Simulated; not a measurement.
**SiH$_{4}$: geometry relaxation**

- system: SiH$_{4}$
- method: RKS PBE0-D4/def2-TZVP

Figures and captions count atoms from 1; the log counts them from 0 in places.

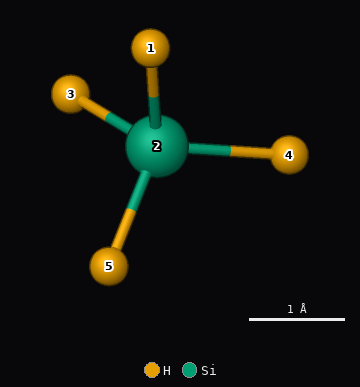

Figure 1. The input geometry (ball-and-stick view, seen at a tilt; atoms are numbered from 1 in the order of the input). Bond lengths as drawn: H–Si 1.48 to 1.52 Å.

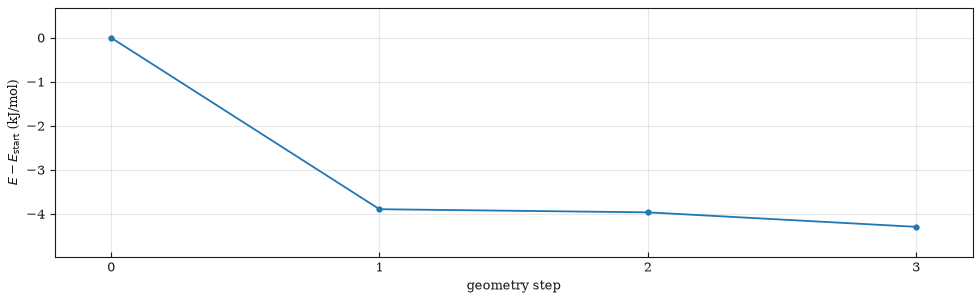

Figure 2. Progress of the relaxation, step by step (the first geometry is step 0 here and step 1 in the log).

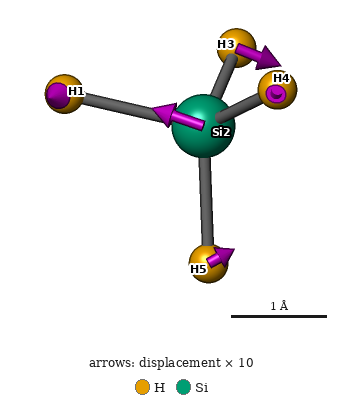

Figure 3. The starting structure with the displacements as pink arrows, magnified 10 times (ball-and-stick view, seen at a tilt). The two geometries are laid on each other by the best rigid fit. After 3 geometry steps the energy has fallen by 4.29 kJ/mol. Largest force component: 1.1 eV/Å at the start, 0.0045 eV/Å at the end. Si2 moves most after the best rigid fit: 0.059 Å. Largest moves by element: Si 0.059 Å, H 0.052 Å. Among the contacts that change: H1–Si2 1.519 → 1.484 Å, Si2–H3 1.480 → 1.485 Å. Among the angles that change: H1–Si2–H3 103.4° → 109.5°, H4–Si2–H5 113.3° → 109.5°, H1–Si2–H5 106.6° → 109.5°. (Atoms are counted from 1 in the order of the input.)

The input and output of the run follow.

## Input
```yaml
crystal:
  periodic: [false, false, false]
  atoms:
    - {symbol: H, position_ang: [-0.032620, 0.531661, 0.597058]}
    - {symbol: Si, position_ang: [0.019927, -0.566737, 1.645067]}
    - {symbol: H, position_ang: [-0.276887, 0.149377, 2.906368]}
    - {symbol: H, position_ang: [-1.006941, -1.577103, 1.325975]}
    - {symbol: H, position_ang: [1.394882, -1.104776, 1.622176]}
basis:
  gaussian: {orbitals: def2-TZVP}
hamiltonian: {xc: pbe0, dispersion: d4}
relax: {f_tol: 0.005, max_steps: 200}
```

Launched with:
```bash
dft run in.yaml --threads 8 --pin off --events-out ev --progress --plain --max-ram 19148MiB
```

## Log
```
Functional definition: PBE0
  name "PBE0"
  cite "Adamo & Barone, J. Chem. Phys. 110, 6158 (1999) doi:10.1063/1.478522"
  cite "Perdew, Burke & Ernzerhof, Phys. Rev. Lett. 77, 3865 (1996) doi:10.1103/PhysRevLett.77.3865"
  parent pbe
  parameter a = 0.25
  parameter kappa = 0.804
  parameter beta = 0.06672455060314922
  exchange = (1 - a)*pbe_x(kappa = kappa, mu = beta*pi^2/3) + a*exact_x
  correlation = pbe_c(beta = beta)
444 factors; their error is unknown
mean field evaluation 1: about -7938.7395 eV, gradient 8.5e0 eV
mean field evaluation 2: about -7938.9621 eV, gradient 3.9e0 eV
mean field evaluation 4: about -7939.0076 eV, gradient 8.6e-2 eV
mean field evaluation 8: about -7939.0409 eV, gradient 2.2e-3 eV
mean field -7939.04088066 eV, -291.7543710892 hartree, gradient 2.9e-5 eV, S^2 0.000000; 0 other end points of the search recorded, 0 dependent functions left out
the calculation of the forces begins
reference -7939.04090716 eV, -291.7543720629 hartree; 9, 9 occupied and 52, 52 virtual orbitals, 444 factors
relax step   1: F+E_penalty+E_count = -7939.07547871 eV  Δ(F+E_penalty+E_count) = +0.000e0 eV  max|allowed force component| = 1.075e0 eV/Å  Δτ_max = 0.0000 Å  (18 SCF iters, accepted)
these checks for a lower state are left out or cut short: starts, cluster_reference, orbital_swaps, neighbouring_geometries, increment
444 factors; their error is unknown
mean field evaluation 16: about -7939.0812 eV, gradient 4.7e-5 eV
mean field -7939.08123956 eV, -291.7558542514 hartree, gradient 4.7e-5 eV, S^2 0.000000; 0 other end points of the search recorded, 0 dependent functions left out
the calculation of the forces begins
reference -7939.08126595 eV, -291.7558552213 hartree; 9, 9 occupied and 52, 52 virtual orbitals, 444 factors
relax step   2: F+E_penalty+E_count = -7939.11582760 eV  Δ(F+E_penalty+E_count) = -4.035e-2 eV  max|allowed force component| = 2.002e-1 eV/Å  Δτ_max = 0.0718 Å  (19 SCF iters, accepted)
these checks for a lower state are left out or cut short: starts, cluster_reference, orbital_swaps, neighbouring_geometries, increment
444 factors; their error is unknown
mean field -7939.08199661 eV, -291.7558820722 hartree, gradient 3.0e-5 eV, S^2 0.000000; 0 other end points of the search recorded, 0 dependent functions left out
the calculation of the forces begins
reference -7939.08202295 eV, -291.7558830404 hartree; 9, 9 occupied and 52, 52 virtual orbitals, 444 factors
relax step   3: F+E_penalty+E_count = -7939.11656486 eV  Δ(F+E_penalty+E_count) = -7.373e-4 eV  max|allowed force component| = 1.641e-1 eV/Å  Δτ_max = 0.0337 Å  (20 SCF iters, accepted)
these checks for a lower state are left out or cut short: starts, cluster_reference, orbital_swaps, neighbouring_geometries, increment
444 factors; their error is unknown
mean field -7939.08539300 eV, -291.7560068872 hartree, gradient 2.8e-5 eV, S^2 0.000000; 0 other end points of the search recorded, 0 dependent functions left out
the calculation of the forces begins
reference -7939.08541938 eV, -291.7560078569 hartree; 9, 9 occupied and 52, 52 virtual orbitals, 444 factors
relax step   4: F+E_penalty+E_count = -7939.11997408 eV  Δ(F+E_penalty+E_count) = -3.409e-3 eV  max|allowed force component| = 4.548e-3 eV/Å  Δτ_max = 0.0098 Å  (20 SCF iters, accepted)
444 factors; their error is unknown
mean field evaluation 32: about -7939.0517 eV, gradient 8.0e-2 eV
mean field -7939.08539300 eV, -291.7560068872 hartree, gradient 2.8e-5 eV, S^2 0.000000; 1 other end points of the search recorded, 0 dependent functions left out
the calculation of the forces begins
reference -7939.08541938 eV, -291.7560078569 hartree; 9, 9 occupied and 52, 52 virtual orbitals, 444 factors
Total energy: -7939.12000047 eV, -291.7572786883 hartree
Atom 0 at    -0.040655     0.522989     0.558254 Å, force     0.000027     0.004548    -0.002211 eV/Å
Atom 1 at     0.019683    -0.513402     1.619350 Å, force     0.000076    -0.001036     0.001237 eV/Å
Atom 2 at    -0.269642     0.107940     2.936254 Å, force    -0.000842     0.002383     0.001672 eV/Å
Atom 3 at    -0.986641    -1.567873     1.338109 Å, force    -0.002829    -0.003933    -0.000442 eV/Å
Atom 4 at     1.375616    -1.117232     1.644677 Å, force     0.003568    -0.001962    -0.000255 eV/Å
Dipole moment:     0.000011     0.000117     0.000016 e Å
```

## Trajectory as extended XYZ (Å, eV, eV/Å), 4 frames, from step=1 to step=4
```
5
Properties=species:S:1:pos:R:3:forces:R:3 step=1 energy=-7939.07548
H    -0.0326    0.5317    0.5971   -0.0116  -0.4709   0.2301
Si    0.0199   -0.5667    1.6451   -0.0215   1.0748  -0.6441
H    -0.2769    0.1494    2.9064    0.0088  -0.2205   0.2216
H    -1.0069   -1.5771    1.3260   -0.0269  -0.1791   0.0650
H     1.3949   -1.1048    1.6222    0.0511  -0.2043   0.1274
5
Properties=species:S:1:pos:R:3:forces:R:3 step=2 energy=-7939.11583
H    -0.0431    0.5290    0.5345    0.0158  -0.1209   0.2002
Si    0.0196   -0.5046    1.6155    0.0045   0.0658  -0.0009
H    -0.2676    0.0931    2.9500    0.0075   0.0401  -0.1273
H    -0.9807   -1.5644    1.3435   -0.0443  -0.0176  -0.0336
H     1.3702   -1.1207    1.6531    0.0164   0.0326  -0.0385
5
Properties=species:S:1:pos:R:3:forces:R:3 step=3 energy=-7939.11657
H    -0.0402    0.5170    0.5658   -0.0075   0.1278  -0.1341
Si    0.0197   -0.5137    1.6192   -0.0004  -0.0069   0.0005
H    -0.2678    0.1046    2.9272   -0.0361   0.0753   0.1641
H    -0.9806   -1.5619    1.3399   -0.1176  -0.1236  -0.0332
H     1.3673   -1.1136    1.6445    0.1615  -0.0726   0.0027
5
Properties=species:S:1:pos:R:3:forces:R:3 step=4 energy=-7939.11997
H    -0.0407    0.5230    0.5583    0.0000   0.0045  -0.0022
Si    0.0197   -0.5134    1.6194    0.0001  -0.0010   0.0012
H    -0.2696    0.1079    2.9363   -0.0008   0.0024   0.0017
H    -0.9866   -1.5679    1.3381   -0.0028  -0.0039  -0.0004
H     1.3756   -1.1172    1.6447    0.0036  -0.0020  -0.0003
```

## Summary

- outcome: converged
- total energy: −7939.1200 eV
- mean-field energy: −7939.0854 eV
- dispersion energy: −0.0346 eV
- SCF solution under orbital rotations: stable
- largest force (length of the vector) at the end: 0.005 eV/Å
- dipole moment: 0.00 D
- hardware: 8 threads of Intel Xeon @ 2.50GHz, 54 GiB of memory available, shared host
- wall time: 1.1 s (CPU time 5.6 s)
- peak memory: 0.54 GiB
